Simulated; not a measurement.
# Run report: SiO$_{2}$, single-point calculation (part 1 of 2)

- system: SiO$_{2}$ (I-42d, 48 atoms in the cell)
- method: DFT PBE, scalar-relativistic, plane waves, PAW, no spin polarisation

The structure derives from an entry of the Crystallography Open Database.

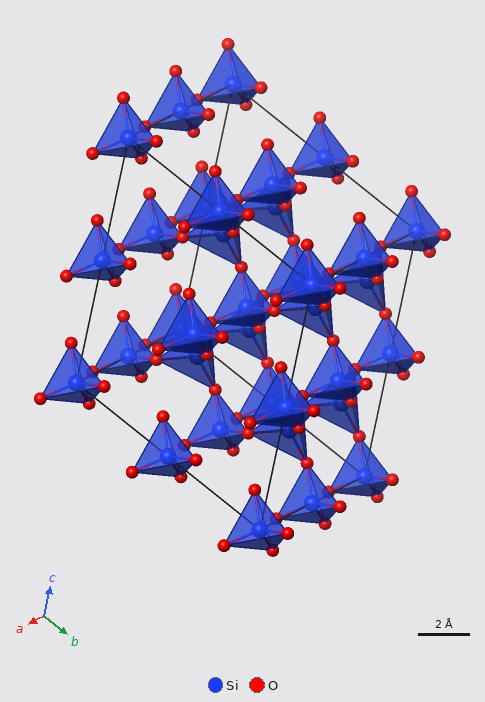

*The input geometry (polyhedral view of the cell of the calculation, seen slightly off an axis; polyhedra are completed across the faces of the cell). An atom can appear more than once, as a periodic image.*

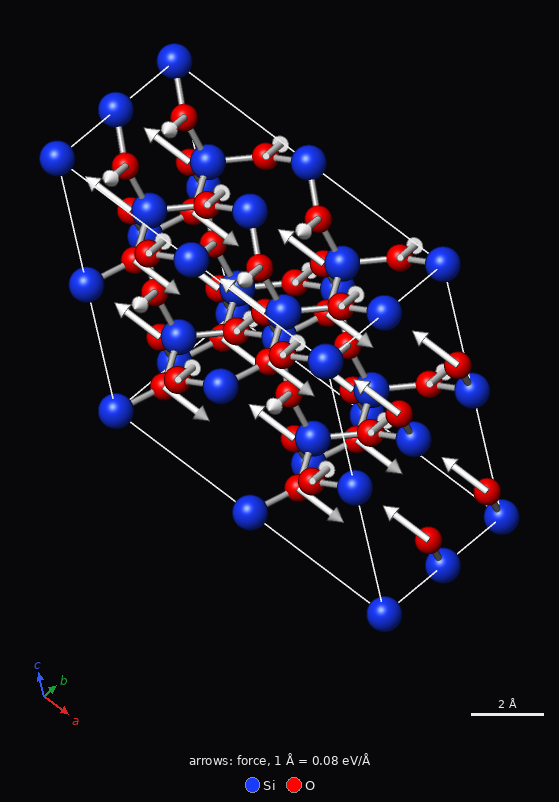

*Forces on the atoms as white arrows (ball-and-stick view of the cell of the calculation, seen slightly off an axis).*

The largest act on all 32 O atoms (0.13 eV/Å). Atoms are counted from 1 in the order of the input and aren't labelled in the picture. The geometry is not a stationary point of this energy.

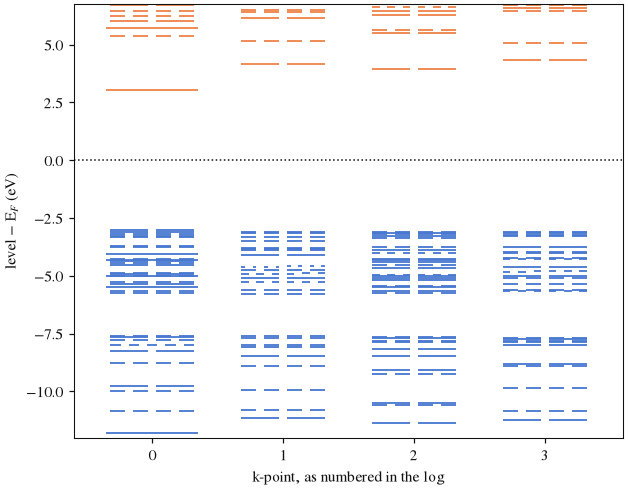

*Kohn–Sham levels near the Fermi level (dotted) at the few k-points that the log prints; levels within 0.02 eV of each other stand side by side.*

Among these points the highest filled and lowest empty levels are 6.04 eV apart, which is the gap on the mesh.

These pictures come from the run below.

Input file:
```yaml
crystal:
  lattice:
    - [9.4962, 0.0, 0.0]
    - [0.0, 9.4962, 0.0]
    - [-4.7481, -4.7481, 7.488]
  atoms:
    - { symbol: Si, position: [0.0, 0.0, 0.0] }
    - { symbol: Si, position: [0.0, 0.0, 0.5] }
    - { symbol: Si, position: [0.5, 0.0, 0.5] }
    - { symbol: Si, position: [0.5, 0.0, 0.0] }
    - { symbol: Si, position: [0.0, 0.5, 0.5] }
    - { symbol: Si, position: [0.0, 0.5, 0.0] }
    - { symbol: Si, position: [0.5, 0.5, 0.0] }
    - { symbol: Si, position: [0.5, 0.5, 0.5] }
    - { symbol: Si, position: [0.125, 0.375, 0.25] }
    - { symbol: Si, position: [0.125, 0.375, 0.75] }
    - { symbol: Si, position: [0.625, 0.375, 0.75] }
    - { symbol: Si, position: [0.625, 0.375, 0.25] }
    - { symbol: Si, position: [0.125, 0.875, 0.75] }
    - { symbol: Si, position: [0.125, 0.875, 0.25] }
    - { symbol: Si, position: [0.625, 0.875, 0.25] }
    - { symbol: Si, position: [0.625, 0.875, 0.75] }
    - { symbol: O, position: [0.3125, 0.49919, 0.375] }
    - { symbol: O, position: [0.3125, 0.49919, 0.875] }
    - { symbol: O, position: [0.8125, 0.49919, 0.875] }
    - { symbol: O, position: [0.8125, 0.49919, 0.375] }
    - { symbol: O, position: [0.3125, 0.99919, 0.875] }
    - { symbol: O, position: [0.3125, 0.99919, 0.375] }
    - { symbol: O, position: [0.8125, 0.99919, 0.375] }
    - { symbol: O, position: [0.8125, 0.99919, 0.875] }
    - { symbol: O, position: [0.12419, 0.1875, 0.125] }
    - { symbol: O, position: [0.12419, 0.1875, 0.625] }
    - { symbol: O, position: [0.62419, 0.1875, 0.625] }
    - { symbol: O, position: [0.62419, 0.1875, 0.125] }
    - { symbol: O, position: [0.12419, 0.6875, 0.625] }
    - { symbol: O, position: [0.12419, 0.6875, 0.125] }
    - { symbol: O, position: [0.62419, 0.6875, 0.125] }
    - { symbol: O, position: [0.62419, 0.6875, 0.625] }
    - { symbol: O, position: [0.0625, 0.37581, 0.375] }
    - { symbol: O, position: [0.0625, 0.37581, 0.875] }
    - { symbol: O, position: [0.5625, 0.37581, 0.875] }
    - { symbol: O, position: [0.5625, 0.37581, 0.375] }
    - { symbol: O, position: [0.0625, 0.87581, 0.875] }
    - { symbol: O, position: [0.0625, 0.87581, 0.375] }
    - { symbol: O, position: [0.5625, 0.87581, 0.375] }
    - { symbol: O, position: [0.5625, 0.87581, 0.875] }
    - { symbol: O, position: [0.00081, 0.4375, 0.125] }
    - { symbol: O, position: [0.00081, 0.4375, 0.625] }
    - { symbol: O, position: [0.50081, 0.4375, 0.625] }
    - { symbol: O, position: [0.50081, 0.4375, 0.125] }
    - { symbol: O, position: [0.00081, 0.9375, 0.625] }
    - { symbol: O, position: [0.00081, 0.9375, 0.125] }
    - { symbol: O, position: [0.50081, 0.9375, 0.125] }
    - { symbol: O, position: [0.50081, 0.9375, 0.625] }
basis:
  ecutwfc: 420
  fft_grid_basis: typed
kpoints:
  mp_grid: { grid: [2, 2, 2] }
hamiltonian:
  xc: pbe
  pseudopotentials: { kind: paw }
scf:
  occupations: { method: gaussian, width: 0.05 }
output:
  forces: true
  stress: false
  eigenvalues: true
  bader: false
  write_density: true
  volumetric_format: npy
```

Launched with:
```bash
dft run input.yaml --threads 4 --pin off --max-ram 10240MiB --backend cpu --events-out ev --progress --plain --runs-dir out
```

What the program printed:
```
Engine: dft, aarch64-unknown-linux-gnu
Pseudopotentials: kind: paw
Pseudopotential: Si, paw, valence charge 4, recommended cutoff 420 eV (normal), Si.paw
Pseudopotential: O, paw, valence charge 6, recommended cutoff 420 eV (normal), O.paw
Functional definition: PBE
  parameter kappa = 0.804
  parameter beta = 0.06672455060314922
  exchange = pbe_x(kappa = kappa, mu = beta*pi^2/3)
  correlation = pbe_c(beta = beta)
Crystal: 48 atoms, lattice volume = 675.251 Å³
Basis set: ecut = 420 eV, 13185 PW (Γ), exchange–correlation on 128×128×144 points (8 copies of the dense FFT grid, shifted against one another)
Bands: 176, of which v1, the nominal top of the filled ones, is band 128 counted from 1 (127 counted from 0)
Symmetry: 64 space group operations
Space group: I-42d (ITA 122), of the structure as read, at distance tolerance 8.8e-5 Å
k-points: 4 of 8
Non-local potential: Si, projectors of the file, l = 0: 2, l = 1: 2, l = 2: 2
Non-local potential: O, projectors of the file, l = 0: 2, l = 1: 2, l = 2: 1
PAW form: soft (Blöchl's): semilocal exchange-correlation on the pseudo side does not see the compensation charge
PAW one-centre angular grid: Si, 110 points (default); XC on 64 Gauss nodes
PAW one-centre angular grid: O, 110 points (default); XC on 64 Gauss nodes
Initial density: superposition of atomic densities (neutral atoms: chi_scale 0, normalization atom), corrected by the library's trained network
Initial wavefunctions: pseudopotential atomic-orbital guess
Functional: x = pbe(κ = 0.804, μ = 0.2195149727645171), c = pbe(β = 0.06672455060314922)
SCF iter   1: F=—  HF=-28384.976705 eV  |F-HF|=—  |Δ(HF+E_count)|=         —  Δρ=9.72e-4  dr2=1.57e-3  ethr=1.77e-3  ⟨swp⟩=6.2  Hψ=3475  notcnv=0  defer=68
preconditioner: auto → Resta (q_TF=auto, 2.321 Å⁻¹)  ε∞=2.9  [insulator: Δε(μ)=6.043 eV  Ē_g=16.699 eV  σ=0.050 eV  W_gap=1.00  n_scr=144 (ndim 8)  ℏωp=22.9 eV  f_vac=0.207  D(μ)=0.00/eV (n_scr^D=0)  ε∞_Penn≈2.9]
SCF iter   2: F=—  HF=-28384.989492 eV  |F-HF|=—  |Δ(HF+E_count)|=   1.28e-2  Δρ=5.36e-4  dr2=5.15e-4  ethr=6.13e-7  ⟨swp⟩=3.0  Hψ=1394  notcnv=0  defer=111
SCF iter   3: F=—  HF=-28384.993983 eV  |F-HF|=—  |Δ(HF+E_count)|=   4.49e-3  Δρ=7.49e-5  dr2=2.20e-5  ethr=2.01e-7  ⟨swp⟩=2.0  Hψ=1049  notcnv=0  defer=16
automatic band count: iteration 3 solves 148 bands in place of 176: the levels show a gap, and the empty bands left out lie too high to hold charge; the band table lists the bands solved (type scf.n_extra_bands for more)
SCF iter   4: F=—  HF=-28384.994827 eV  |F-HF|=—  |Δ(HF+E_count)|=   8.43e-4  Δρ=3.28e-5  dr2=4.52e-6  ethr=8.60e-9  ⟨swp⟩=2.0  Hψ=793  notcnv=0  defer=16
iter 5 did not close the SCF: its close was put off for the readings that it lacked (scf_convergence_deferred on its scf_iter line)
SCF iter   5: F=-28384.994834 eV  HF=-28384.994834 eV  |F-HF|=6.88e-8  |Δ(HF+E_count)|=   7.28e-6  Δρ=4.34e-6  dr2=9.64e-8  ethr=1.77e-9  ⟨swp⟩=2.0  Hψ=921  notcnv=0  defer=16
SCF iter   6: F=-28384.994834 eV  HF=-28384.994834 eV  |F-HF|=9.60e-9  |Δ(HF+E_count)|=   1.01e-7  Δρ=2.81e-6  dr2=3.44e-8  ethr=3.76e-11  ⟨swp⟩=10.0  Hψ=2660  notcnv=0
SCF 1 converged in 6 iterations: F = -28384.994834 eV  dr2 = 3.44e-8
  greatest PAW one-centre occupation: 0.863 electrons in one spin orbital (limit 2), on the O atom at site 47 (counted from 0), in its partial waves of l = 0
SCF converged after 6 iterations
Free energy (F): -28384.994834 eV
Harris-Foulkes:  -28384.994834 eV  (|F-HF|=9.60e-9)
Internal energy: -28384.994834 eV  (E = F + TS)
E sigma→0 (E₀):  -28384.994834 eV
Fermi energy:    4.190209 eV
--- Per-component energies (eV) ---
  E_band       = -1369.207852
  E_kinetic    = 6438.105104
  E_local      = -17586.307655  (includes V_loc(G=0)·N_el)
  E_nonlocal   = 1923.469149
  E_hartree    = 6436.958104
  E_xc         = -3269.611641
  E_vxc        = -3795.033056  (∫ρ·V_xc dr)
  E_paw        = -13298.088787  (= ΣΔE_a)
  E_vpaw       = -1223.420526  (= ΣTr[D̂ρ^β])
  E_aug_tail   = 0.083152  (compensation charges beyond the density's cutoff)
  E_ewald      = -9029.602260
  E_smearing   = -0.000000  (= −TS)
  E_closure    = -0.000000  (closes the sum)
  Σ components = -28384.994834   (vs F -28384.994834, Δ=0.00e0)
--- Forces (eV/Å), atoms counted from 1 ---
  atom   1  Si    -0.00000000     0.00000000     0.00000000
  atom   2  Si    -0.00000000     0.00000000     0.00000000
  atom   3  Si    -0.00000000     0.00000000    -0.00000000
  atom   4  Si    -0.00000000     0.00000000    -0.00000000
  atom   5  Si    -0.00000000     0.00000000    -0.00000000
  atom   6  Si    -0.00000000    -0.00000000    -0.00000000
  atom   7  Si    -0.00000000     0.00000000     0.00000000
  atom   8  Si    -0.00000000     0.00000000     0.00000000
  atom   9  Si    -0.00000000    -0.00000000     0.00000000
  atom  10  Si    -0.00000000    -0.00000000     0.00000000
  atom  11  Si    -0.00000000    -0.00000000    -0.00000000
  atom  12  Si    -0.00000000    -0.00000000    -0.00000000
  atom  13  Si    -0.00000000    -0.00000000     0.00000000
  atom  14  Si    -0.00000000    -0.00000000    -0.00000000
  atom  15  Si    -0.00000000    -0.00000000     0.00000000
  atom  16  Si    -0.00000000    -0.00000000     0.00000000
  atom  17  O      0.00000000     0.13063051     0.00000000
  atom  18  O      0.00000000     0.13063051     0.00000000
  atom  19  O      0.00000000     0.13063051    -0.00000000
  atom  20  O      0.00000000     0.13063051     0.00000000
  atom  21  O      0.00000000     0.13063051    -0.00000000
  atom  22  O      0.00000000     0.13063051    -0.00000000
  atom  23  O      0.00000000     0.13063051    -0.00000000
  atom  24  O      0.00000000     0.13063051     0.00000000
  atom  25  O      0.13063051    -0.00000000     0.00000000
  atom  26  O      0.13063051    -0.00000000     0.00000000
  atom  27  O      0.13063051     0.00000000    -0.00000000
  atom  28  O      0.13063051    -0.00000000    -0.00000000
  atom  29  O      0.13063051     0.00000000    -0.00000000
  atom  30  O      0.13063051     0.00000000     0.00000000
  atom  31  O      0.13063051     0.00000000    -0.00000000
  atom  32  O      0.13063051    -0.00000000    -0.00000000
  atom  33  O      0.00000000    -0.13063051    -0.00000000
  atom  34  O      0.00000000    -0.13063051    -0.00000000
  atom  35  O      0.00000000    -0.13063051    -0.00000000
  atom  36  O      0.00000000    -0.13063051    -0.00000000
  atom  37  O      0.00000000    -0.13063051    -0.00000000
  atom  38  O      0.00000000    -0.13063051    -0.00000000
  atom  39  O      0.00000000    -0.13063051     0.00000000
  atom  40  O      0.00000000    -0.13063051     0.00000000
  atom  41  O     -0.13063051    -0.00000000    -0.00000000
  atom  42  O     -0.13063051    -0.00000000    -0.00000000
  atom  43  O     -0.13063051     0.00000000     0.00000000
  atom  44  O     -0.13063051     0.00000000    -0.00000000
  atom  45  O     -0.13063051    -0.00000000    -0.00000000
  atom  46  O     -0.13063051    -0.00000000     0.00000000
  atom  47  O     -0.13063051     0.00000000    -0.00000000
```

Cost: the run behind this (48 atoms in its input) needed 6.2 s on 4 threads of Arm Neoverse V2, with a peak memory of 2.3 GiB. The host was shared, and the program was a development build.
